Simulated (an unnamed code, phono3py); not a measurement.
# AlAs: how well the lattice conducts heat

AlAs, cubic, space group F4̄3m (No. 216), with a = 5.629 Å. LDA force constants from the unnamed code, conductivity by phono3py, at the computed lattice constants; third-order terms from a 3 × 3 × 3 supercell, between atoms up to 4.1 Å apart, 19 × 19 × 19 phonon wavevectors.

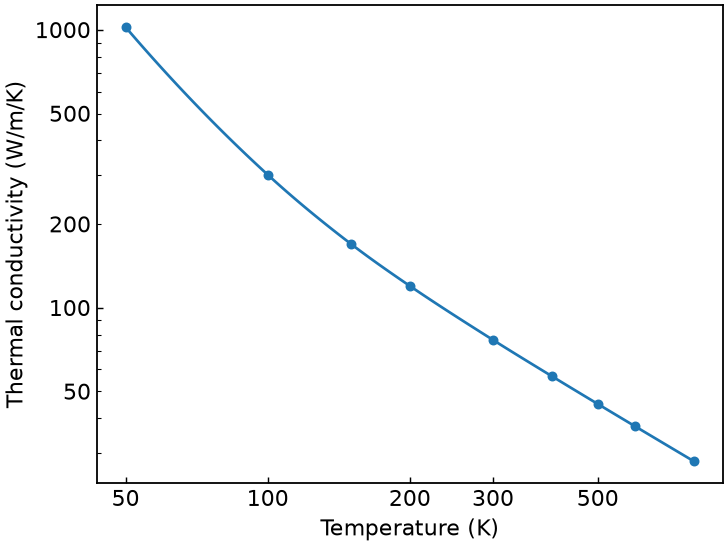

At 300 K the lattice conducts 77 W/m/K. From 300 K up the conductivity falls as T to the power −1.03, close to the 1/T that scattering between three phonons gives. Three-phonon scattering is included in the relaxation-time approximation, which counts normal processes as resistive and so tends to lie low. Four-phonon processes, which would lower the values, aren't included, nor are surfaces and defects, which limit real samples at low temperature.

Run times and hardware (LDA, AlAs, 2 atoms in the unit cell, third-order supercell 3×3×3, dense mesh 19×19×19), all on 8 threads of Arm Neoverse V2, shared host:

| program | run | k-mesh | cutoff | q-mesh | supercell | wall time |
| --- | --- | --- | --- | --- | --- | --- |
| unnamed code | finite-displacement phonons and thermal conductivity | 6×6×6 | 420 eV | 6×6×6 | – | 32 min |
| phono3py | three-phonon scattering from given force constants | – | – | – | 6×6×6 | 22 s |
